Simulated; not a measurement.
## LuGaCo: single-point calculation (part 1 of 2)

LuGaCo (Pnma, 24 atoms in the cell), computed with DFT PBEsol, scalar-relativistic, plane waves, PAW, no spin polarisation.

The structure derives from an entry of the Crystallography Open Database. It belongs to a series of runs on one base structure; here: all 8 sites taken by Lu. Figures and captions count atoms from 1; the log counts them from 0 in places.

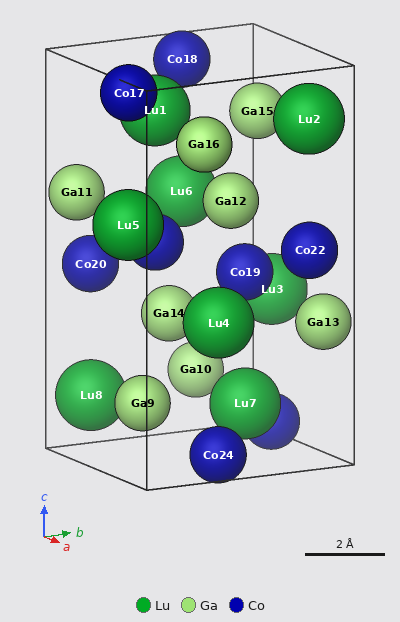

Figure 1. The structure as given in the input (spheres-only view of the cell of the calculation, seen slightly off an axis; atoms are numbered from 1 in the order of the input). An atom can appear more than once, as a periodic image.

### The input
```yaml
crystal:
  lattice:
    - [4.8203159113, -4.0756313401, 0.0]
    - [-4.8203159113, -4.0756313401, 0.0]
    - [0.0, 0.0, -10.3010436571]
  atoms:
    - { symbol: Lu, position: [0.437609633, 0.312390367, 0.8722976583] }
    - { symbol: Lu, position: [0.937609633, 0.812390367, 0.8722976583] }
    - { symbol: Lu, position: [0.312390367, 0.937609633, 0.3722976583] }
    - { symbol: Lu, position: [0.812390367, 0.437609633, 0.3722976583] }
    - { symbol: Lu, position: [0.687609633, 0.062390367, 0.6277023417] }
    - { symbol: Lu, position: [0.187609633, 0.562390367, 0.6277023417] }
    - { symbol: Lu, position: [0.562390367, 0.687609633, 0.1277023417] }
    - { symbol: Lu, position: [0.062390367, 0.187609633, 0.1277023417] }
    - { symbol: Ga, position: [0.5525385763, 0.1974614237, 0.1585964481] }
    - { symbol: Ga, position: [0.0525385763, 0.6974614237, 0.1585964481] }
    - { symbol: Ga, position: [0.1974614237, 0.0525385763, 0.6585964481] }
    - { symbol: Ga, position: [0.6974614237, 0.5525385763, 0.6585964481] }
    - { symbol: Ga, position: [0.8025385763, 0.9474614237, 0.3414035519] }
    - { symbol: Ga, position: [0.3025385763, 0.4474614237, 0.3414035519] }
    - { symbol: Ga, position: [0.4474614237, 0.8025385763, 0.8414035519] }
    - { symbol: Ga, position: [0.9474614237, 0.3025385763, 0.8414035519] }
    - { symbol: Co, position: [0.6829878862, 0.0670121138, 0.957948915] }
    - { symbol: Co, position: [0.1829878862, 0.5670121138, 0.957948915] }
    - { symbol: Co, position: [0.5670121138, 0.6829878862, 0.457948915] }
    - { symbol: Co, position: [0.0670121138, 0.1829878862, 0.457948915] }
    - { symbol: Co, position: [0.4329878862, 0.3170121138, 0.542051085] }
    - { symbol: Co, position: [0.9329878862, 0.8170121138, 0.542051085] }
    - { symbol: Co, position: [0.3170121138, 0.9329878862, 0.042051085] }
    - { symbol: Co, position: [0.8170121138, 0.4329878862, 0.042051085] }
basis:
  ecutwfc: 420
kpoints:
  mp_grid: { grid: [4, 4, 2] }
hamiltonian:
  xc: pbesol
scf:
  occupations: { method: gaussian, width: 0.05 }
output:
  forces: true
  stress: true
  eigenvalues: true
```

Machine: 8 threads of Arm Neoverse V1, 24 GiB of memory available, shared host.

Launch command:
```bash
dft run input.yaml --threads 8 --pin off --max-ram 14336MiB --backend cpu --events-out ev --progress --plain --runs-dir out
```

### What the program printed
```
Engine: dft, aarch64-unknown-linux-gnu
Pseudopotentials: kind: paw
Pseudopotential: Lu, paw, valence charge 25, recommended cutoff 420 eV (normal), Lu.paw
Pseudopotential: Ga, paw, valence charge 13, recommended cutoff 420 eV (normal), Ga.paw
Pseudopotential: Co, paw, valence charge 17, recommended cutoff 420 eV (normal), Co.paw
Functional definition: PBEsol
  exchange = pbesol_x
  correlation = pbesol_c
Crystal: 24 atoms, lattice volume = 404.745 Å³
Basis set: ecut = 420 eV, 7903 PW (Γ), exchange–correlation on 90×90×144 points (8 copies of the dense FFT grid, shifted against one another)
Bands: 264, of which v1, the nominal top of the filled ones, is band 220 counted from 1 (219 counted from 0)
Symmetry: 16 space group operations
Space group: Pnma (ITA 62), of the structure as read, at distance tolerance 7.4e-5 Å
k-points: 14 of 32
Non-local potential: Lu, projectors of the file, l = 0: 3, l = 1: 2, l = 2: 2, l = 3: 3
Non-local potential: Ga, projectors of the file, l = 0: 2, l = 1: 2, l = 2: 3, l = 3: 1
Non-local potential: Co, projectors of the file, l = 0: 3, l = 1: 2, l = 2: 3, l = 3: 1
PAW form: soft (Blöchl's): semilocal exchange-correlation on the pseudo side does not see the compensation charge
PAW frozen core: Lu, regenerated for the run's functional, and the local potential with it (the file was generated under x = pbe(κ = 0.804, μ = 0.2195149727645171), c = pbe(β = 0.06672455060314922))
PAW frozen core: Ga, regenerated for the run's functional, and the local potential with it (the file was generated under x = pbe(κ = 0.804, μ = 0.2195149727645171), c = pbe(β = 0.06672455060314922))
PAW frozen core: Co, regenerated for the run's functional, and the local potential with it (the file was generated under x = pbe(κ = 0.804, μ = 0.2195149727645171), c = pbe(β = 0.06672455060314922))
PAW one-centre angular grid: Lu, 590 points (default); XC on 64 Gauss nodes
PAW one-centre angular grid: Ga, 590 points (default); XC on 64 Gauss nodes
PAW one-centre angular grid: Co, 590 points (default); XC on 64 Gauss nodes
Initial density: superposition of atomic densities (neutral atoms: chi_scale 0, normalization atom), corrected by the library's trained network
Initial wavefunctions: pseudopotential atomic-orbital guess
Functional: x = pbesol(κ = 0.804, μ = 0.12345679012345678), c = pbesol(β = 0.046)
SCF iter   1: F=—  HF=-187592.917068 eV  |F-HF|=—  |Δ(HF+E_count)|=         —  Δρ=1.95e-2  dr2=1.02e0  ethr=1.77e-3  ⟨swp⟩=5.1  Hψ=15765  notcnv=0  defer=82
preconditioner: auto → Kerker (q_TF=auto, 2.767 Å⁻¹)  [metal: Δε(μ)=0.036 eV  Ē_g=12.045 eV  σ=0.050 eV  W_gap=0.36  n_scr=150 (ndim 8)  ℏωp=35.0 eV  f_vac=0.000  D(μ)=8.20/eV (n_scr^D=42)]
SCF iter   2: F=—  HF=-187592.835507 eV  |F-HF|=—  |Δ(HF+E_count)|=   8.16e-2  Δρ=7.13e-3  dr2=1.46e-1  ethr=2.32e-4  ⟨swp⟩=2.9  Hψ=7498  notcnv=0  defer=520
SCF iter   3: F=—  HF=-187592.829267 eV  |F-HF|=—  |Δ(HF+E_count)|=   6.24e-3  Δρ=1.07e-3  dr2=3.95e-3  ethr=3.31e-5  ⟨swp⟩=2.1  Hψ=5103  notcnv=0  defer=520
SCF iter   4: F=—  HF=-187592.826656 eV  |F-HF|=—  |Δ(HF+E_count)|=   2.61e-3  Δρ=7.72e-4  dr2=2.40e-3  ethr=8.98e-7  ⟨swp⟩=3.0  Hψ=8521  notcnv=0  defer=520
SCF iter   5: F=—  HF=-187592.825983 eV  |F-HF|=—  |Δ(HF+E_count)|=   6.73e-4  Δρ=4.46e-4  dr2=9.72e-4  ethr=5.44e-7  ⟨swp⟩=2.2  Hψ=5956  notcnv=0  defer=520
SCF iter   6: F=—  HF=-187592.825850 eV  |F-HF|=—  |Δ(HF+E_count)|=   1.32e-4  Δρ=1.53e-4  dr2=1.35e-4  ethr=2.21e-7  ⟨swp⟩=2.0  Hψ=5516  notcnv=0  defer=520
SCF iter   7: F=—  HF=-187592.825806 eV  |F-HF|=—  |Δ(HF+E_count)|=   4.48e-5  Δρ=1.71e-4  dr2=9.47e-5  ethr=3.07e-8  ⟨swp⟩=2.6  Hψ=7012  notcnv=0  defer=520
SCF iter   8: F=—  HF=-187592.825760 eV  |F-HF|=—  |Δ(HF+E_count)|=   4.60e-5  Δρ=3.69e-5  dr2=5.07e-6  ethr=2.15e-8  ⟨swp⟩=2.0  Hψ=5753  notcnv=0  defer=520
SCF iter   9: F=—  HF=-187592.825759 eV  |F-HF|=—  |Δ(HF+E_count)|=   5.52e-7  Δρ=2.46e-5  dr2=1.48e-6  ethr=1.15e-9  ⟨swp⟩=2.0  Hψ=6256  notcnv=0  defer=520
SCF iter  10: F=-187592.825759 eV  HF=-187592.825759 eV  |F-HF|=4.73e-8  |Δ(HF+E_count)|=   2.28e-7  Δρ=3.59e-6  dr2=6.16e-8  ethr=2.27e-11  ⟨swp⟩=13.4  Hψ=26855  notcnv=0
SCF 1 converged in 10 iterations: F = -187592.825759 eV  dr2 = 6.16e-8
  greatest PAW one-centre occupation: 1.001 electrons in one spin orbital (limit 2), on the Co atom at site 23 (counted from 0), in its partial waves of l = 1
```

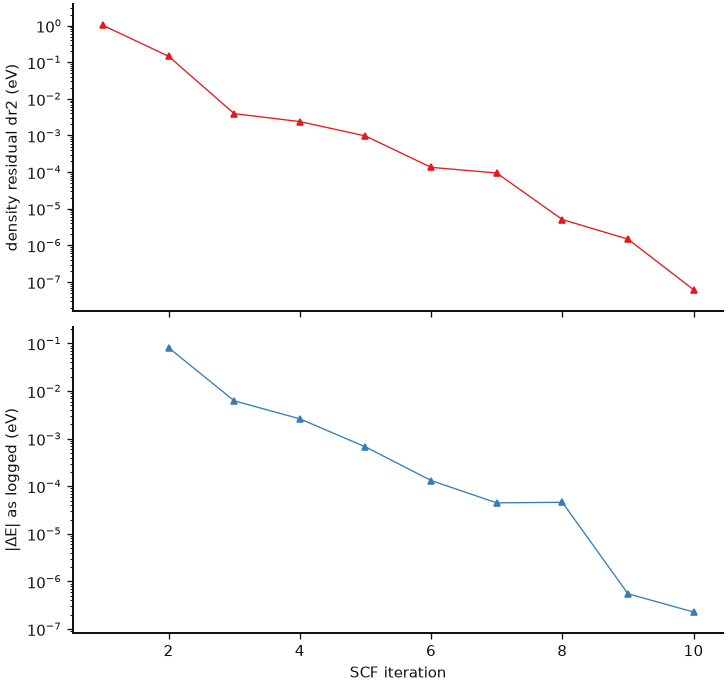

Figure 2. Convergence of the self-consistent field: density residual dr2 and size of the energy change against the SCF iteration. The residual falls at every step.

```
SCF converged after 10 iterations
Free energy (F): -187592.825759 eV
Harris-Foulkes:  -187592.825759 eV  (|F-HF|=4.73e-8)
Internal energy: -187592.809881 eV  (E = F + TS)
E sigma→0 (E₀):  -187592.817820 eV
Entropy (-TS):   -0.015878 eV (-0.662 meV/atom)
Fermi energy:    15.365000 eV
--- Per-component energies (eV) ---
  E_band       = -1593.153870
  E_kinetic    = 7983.022648
  E_local      = -91264.185458  (includes V_loc(G=0)·N_el)
  E_nonlocal   = 11708.896170
  E_hartree    = 39294.300004
  E_xc         = -3568.003064
  E_vxc        = -4194.876692  (∫ρ·V_xc dr)
  E_paw        = -85506.935639  (= ΣΔE_a)
  E_vpaw       = -4414.622283  (= ΣTr[D̂ρ^β])
  E_aug_tail   = -0.000164  (compensation charges beyond the density's cutoff)
  E_ewald      = -66257.852896
  E_core_change = 17.948518  (= ΣΔE_core)
  E_smearing   = -0.015878  (= −TS)
  E_closure    = -0.000000  (closes the sum)
  Σ components = -187592.825759   (vs F -187592.825759, Δ=0.00e0)
--- Forces (eV/Å), atoms counted from 1 ---
  atom   1  Lu    -0.01505523    -0.00000000     0.02522871
  atom   2  Lu    -0.01505523     0.00000000     0.02522871
  atom   3  Lu     0.01505523    -0.00000000     0.02522871
  atom   4  Lu     0.01505523    -0.00000000     0.02522871
  atom   5  Lu    -0.01505523    -0.00000000    -0.02522871
  atom   6  Lu    -0.01505523    -0.00000000    -0.02522871
  atom   7  Lu     0.01505523    -0.00000000    -0.02522871
  atom   8  Lu     0.01505523     0.00000000    -0.02522871
  atom   9  Ga     0.00271236     0.00000000     0.00133183
  atom  10  Ga     0.00271236    -0.00000000     0.00133183
  atom  11  Ga    -0.00271236     0.00000000     0.00133183
  atom  12  Ga    -0.00271236     0.00000000     0.00133183
  atom  13  Ga     0.00271236     0.00000000    -0.00133183
  atom  14  Ga     0.00271236     0.00000000    -0.00133183
  atom  15  Ga    -0.00271236     0.00000000    -0.00133183
  atom  16  Ga    -0.00271236     0.00000000    -0.00133183
  atom  17  Co    -0.03095006    -0.00000000    -0.04135566
  atom  18  Co    -0.03095006    -0.00000000    -0.04135566
  atom  19  Co     0.03095006     0.00000000    -0.04135566
  atom  20  Co     0.03095006     0.00000000    -0.04135566
  atom  21  Co    -0.03095006     0.00000000     0.04135566
  atom  22  Co    -0.03095006     0.00000000     0.04135566
  atom  23  Co     0.03095006     0.00000000     0.04135566
  atom  24  Co     0.03095006    -0.00000000     0.04135566
  max |Σ_I F_I| component: 1.39e-17 eV/Å
--- Stress (GPa, compression-positive) ---
       -0.140941       0.000000       0.000000
        0.000000       0.026077      -0.000000
        0.000000      -0.000000       0.173911
  P = ⅓ Tr σ = 0.0197 GPa (0.197 kbar)
--- Band table (eV; the first three rows and the last of 14) ---
  k-point 0: bands = ["-78.6936", "-78.6936", "-78.6835", "-78.6835", "-78.6835", "-78.6835", "-78.6734", "-78.6734", "-42.2544", "-42.2543", ... 54 levels left out ..., "1.0484", "1.0541", "1.0763", "1.0813", "1.0813", "1.0813", "1.0813", "1.0840", "1.1045", "1.1045", "1.1045", "1.1045", "1.1088", "1.1161", "1.1185", "1.1229", "1.1298", "1.1313", "1.1393", "1.1393", "1.1393", "1.1393", "1.1518", "1.1534", "1.1551", "1.1581", "1.1650", "1.1650", "1.1650",
      "1.1650", "1.1682", "1.1767", "1.1844", "1.1861", "1.1888", "1.1889", "1.1906", "1.1906", "1.1906", "1.1906", "6.0418", "7.3339", "7.7046", "8.7373", "8.7373", "8.7373", "8.7373", "9.4805", "10.8794", "10.8844", "10.8844", "10.8844", "10.8844", "10.8891", "10.8920", "10.8925", "10.8961", "10.8987", "10.8991", "10.9013", "10.9019", "10.9022", "10.9069", "10.9069", "10.9069", "10.9069", "10.9069", "10.9135", "10.9137",
      "10.9140", "10.9191", "10.9191", "10.9191", "10.9191", "10.9194", "10.9196", "10.9260", "10.9260", "10.9260", "10.9260", "10.9265", "10.9279", "10.9284", "10.9303", "10.9303", "10.9303", "10.9303", "10.9308", "10.9320", "10.9322", "10.9389", "10.9418", "10.9459", "10.9459", "10.9459", "10.9459", "10.9499", "10.9533", "10.9536", "10.9570", "10.9574", "10.9574", "10.9574", "10.9574", "11.8331", "11.8331", "11.8331", "11.8331", "12.0783",
      "12.1340", "12.6643", "12.6643", "12.6643", "12.6643", "12.6694", "12.8586", "13.1730", "13.1866", "13.1993", "13.2542", "13.2602", "13.2602", "13.2602", "13.2602", "13.3472", "13.4168", "13.5763", "13.6153", "13.7467", "13.7554", "13.7554", "13.7554", "13.7554", "13.8608", "13.9006", "13.9701", "13.9803", "13.9803", "13.9803", "13.9803", "14.1188", "14.1503", "14.4268", "14.5844", "14.5844", "14.5844", "14.5844", "14.6337", "14.6445",
      "14.9209", "14.9518", "15.1262", "15.2033", "15.2033", "15.2033", "15.2033", "15.2636", "15.5128", "15.7529", "15.8970", "16.0284", "16.2436", "16.2436", "16.2436", "16.2436", "16.6883", "16.7641", "16.7829", "16.9415", "16.9471", "17.3063", "17.9620", "17.9620", "17.9620", "17.9620", "18.1874", "18.4158", "18.5291", "18.6769", "19.4638", "19.4638", "19.4638", "19.4638", "19.5799", "19.6617", "19.8461", "19.9285", "19.9845", "19.9914",
      "20.0190", "20.0190", "20.0190", "20.0190", "20.1571", "20.2753", "20.4202", "20.4202", "20.4202", "20.4202", "21.0319"]
```

The PBEsol single point behind this (24 atoms in its input) took 25 s (wall time) on 8 threads of Arm Neoverse V1. The machine was shared, so the time is rough. The program was a development build.
